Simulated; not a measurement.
# Phonon branches of Ge

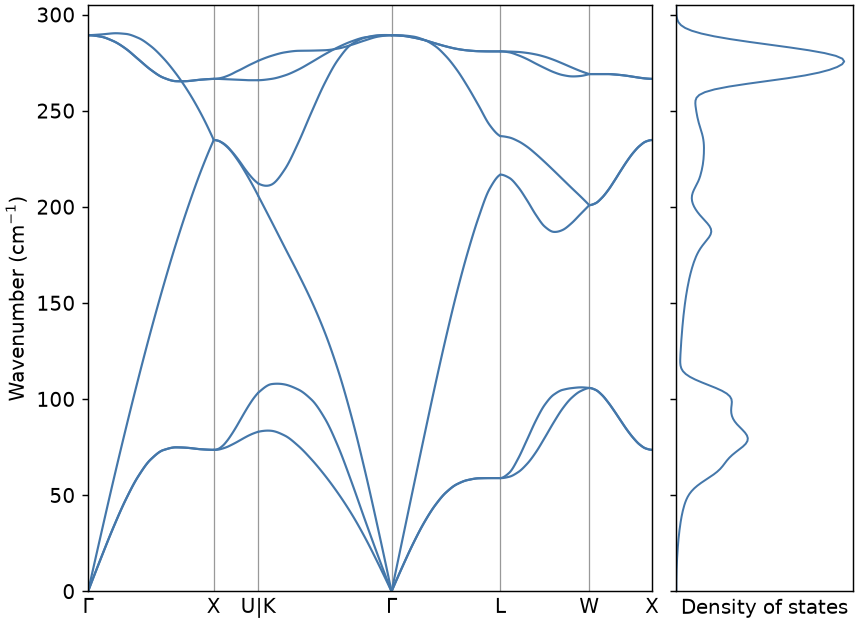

Germanium (Ge) in the cubic space group Fd3̄m, a = 5.621 Å. Frequencies computed with LDA from force constants that density-functional perturbation theory gave on 4 × 4 × 4 wavevectors (a plane-wave cutoff of 420 eV and 16 × 16 × 16 k-points), at the computed lattice constants. The density of states is smoothed a little.

On the lines shown the spectrum ends at 290 cm⁻¹, between Γ and X, about 20 % of the way from Γ. The density of states peaks near 276 cm⁻¹; half of all modes lie below 211 cm⁻¹. Along Γ–X, for example, the two lowest branches coincide: they are the transverse acoustic pair, which reaches 73.7 cm⁻¹ at X.

| point | frequencies (cm⁻¹) |
| --- | --- |
| Γ | 0.0 (3×), 289 (3×) |
| X | 73.7 (2×), 235 (2×), 267 (2×) |
| U, K | 83.1, 103, 206, 212, 266, 276 |
| L | 59.0 (2×), 217, 237, 281 (2×) |
| W | 106 (2×), 201 (2×), 269 (2×) |

Run time: 3 min on 8 threads of Arm Neoverse V2, shared host (DFPT phonons, LDA, Ge, 2 atoms, k-mesh 16×16×16, cutoff 420 eV, q-mesh 4×4×4).
